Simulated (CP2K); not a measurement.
## Electronic structure of AlAs in real space

The calculation's input:

```
&GLOBAL
  PROJECT alas_scf
  RUN_TYPE ENERGY_FORCE
  PRINT_LEVEL LOW
&END GLOBAL
&FORCE_EVAL
  METHOD QS
  STRESS_TENSOR ANALYTICAL
  &DFT
    BASIS_SET_FILE_NAME BASIS_MOLOPT_UZH
    POTENTIAL_FILE_NAME POTENTIAL_UZH
    &MGRID
      CUTOFF 450
      REL_CUTOFF 60
      NGRIDS 5
    &END MGRID
    &QS
      METHOD GPW
      EPS_DEFAULT 1.0E-10
    &END QS
    &KPOINTS
      SCHEME MONKHORST-PACK 8 8 8
      GAMMA_CENTERED T
      SYMMETRY T
      SYMMETRY_BACKEND SPGLIB
    &END KPOINTS
    &SCF
      SCF_GUESS ATOMIC
      EPS_SCF 1.0E-6
      MAX_SCF 100
      ADDED_MOS 10
      CHOLESKY OFF
      EPS_EIGVAL 1.0E-7
      &DIAGONALIZATION ON
        ALGORITHM STANDARD
      &END DIAGONALIZATION
      &MIXING ON
        METHOD BROYDEN_MIXING
        ALPHA 0.4
        BETA 1.5
        NBUFFER 8
      &END MIXING
      &SMEAR ON
        METHOD GAUSSIAN
        SIGMA [eV] 0.05
      &END SMEAR
    &END SCF
    &XC
      &XC_FUNCTIONAL
        &GGA_X_RPBE
        &END GGA_X_RPBE
        &GGA_C_PBE
        &END GGA_C_PBE
      &END XC_FUNCTIONAL
    &END XC
    &PRINT
      &KPOINTS ON
      &END KPOINTS
      &MULLIKEN ON
      &END MULLIKEN
      &MO ON
        ENERGIES T
        OCCUPATION_NUMBERS T
        &EACH
          QS_SCF 0
        &END EACH
        ADD_LAST NUMERIC
      &END MO
      &E_DENSITY_CUBE ON
        STRIDE 1
      &END E_DENSITY_CUBE
      &V_HARTREE_CUBE ON
        STRIDE 1
      &END V_HARTREE_CUBE
      &ELF_CUBE ON
        STRIDE 1
      &END ELF_CUBE
    &END PRINT
  &END DFT
  &SUBSYS
    &CELL
      A 4.0027900669 0.0000000000 0.0000000000
      B 2.0013950335 3.4665178840 0.0000000000
      C 2.0013950335 1.1555059613 3.2682644038
      PERIODIC XYZ
    &END CELL
    &COORD
      SCALED
      As  0.7500000000 0.7500000000 0.7500000000
      Al  0.0000000000 0.0000000000 0.0000000000
    &END COORD
    &KIND As
      BASIS_SET TZVP-MOLOPT-PBE-GTH-q5
      POTENTIAL GTH-PBE-q5
    &END KIND
    &KIND Al
      BASIS_SET TZVP-MOLOPT-PBE-GTH-q3
      POTENTIAL GTH-PBE-q3
    &END KIND
    &PRINT
      &ATOMIC_COORDINATES ON
      &END ATOMIC_COORDINATES
      &CELL ON
      &END CELL
      &SYMMETRY ON
      &END SYMMETRY
    &END PRINT
  &END SUBSYS
  &PRINT
    &FORCES ON
    &END FORCES
    &STRESS_TENSOR ON
    &END STRESS_TENSOR
  &END PRINT
&END FORCE_EVAL
```

Run with:

```sh
OMP_NUM_THREADS=1 cp2k.psmp -i alas_scf.inp -o alas_scf.out
```

Below, planes, directions and counts refer to the conventional cell (a = 5.66 Å, b = 5.66 Å, c = 5.66 Å, α = 90.00°, β = 90.00°, γ = 90.00°).

Space group F-43m; computed pressure about 3 GPa in this cell.

The calculation used Kohn-Sham DFT of a periodic cell, RPBE, GTH-PBE with UZH-TZVP basis in CP2K.

Core electrons are replaced by pseudopotentials, and the valence fields are smoothed inside the atomic spheres.

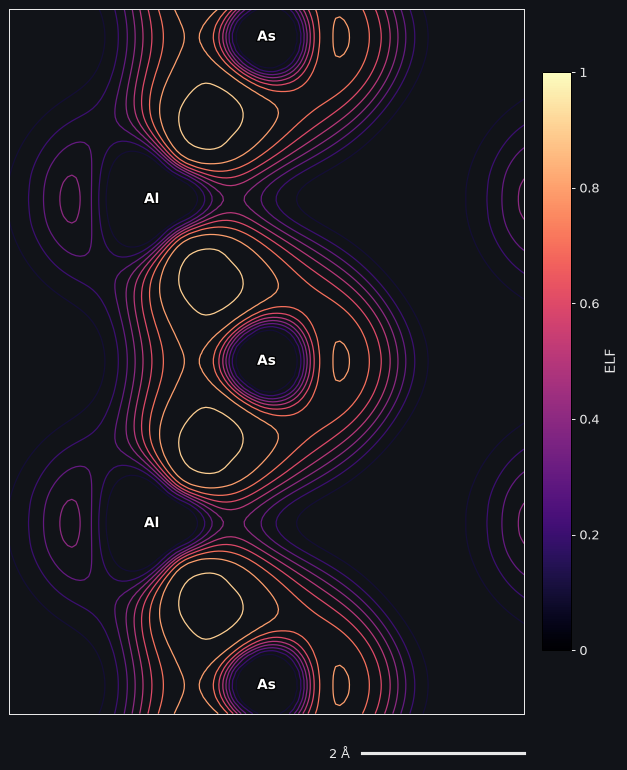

Figure 1. ELF on the (110) plane of the conventional cell.

**Interpret the plot.**

The plane passes through As and Al nuclei. Al–As (2.45 Å): the ELF peaks at about 0.95 between the atoms (a covalent bond).

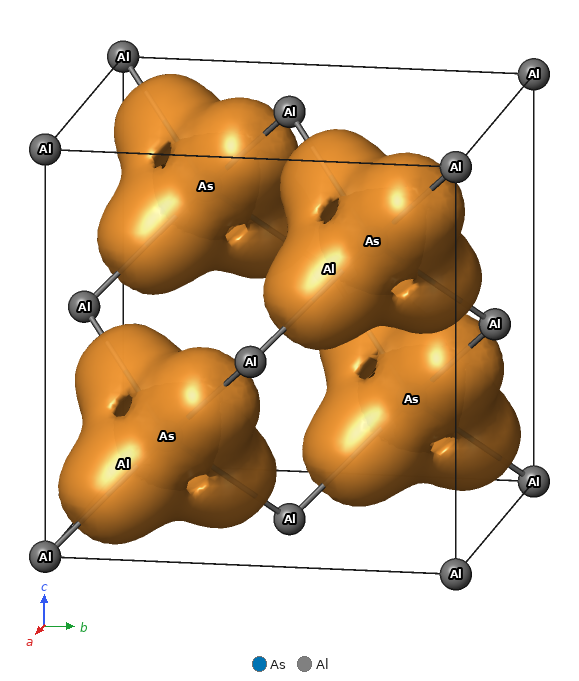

Figure 2. Isosurface of the electron localisation function at 0.75 (orange), seen slightly off an axis. Only the valence region is drawn (cores and ρ < 0.01 e/Å³ removed). Sticks mark near contacts.

**Identify the bonds, lone pairs and shells in this picture.**

The surface consists of four regions on As in which the atom's valence shell and bonds are merged, counted in one cell of 8 atoms. Any copies at cell faces, edges or corners count once.

**Does the calculation give a band gap?**

It is gapped, with a Kohn–Sham gap of 1.6 eV on the k-point mesh (the band edges may lie off the mesh, which would make the gap smaller).

The RPBE single point behind this (2 atoms in its input) needed 32 s (wall time) on one thread of Intel Xeon 6975P-C (Granite Rapids). The host was shared, so the time is rough.
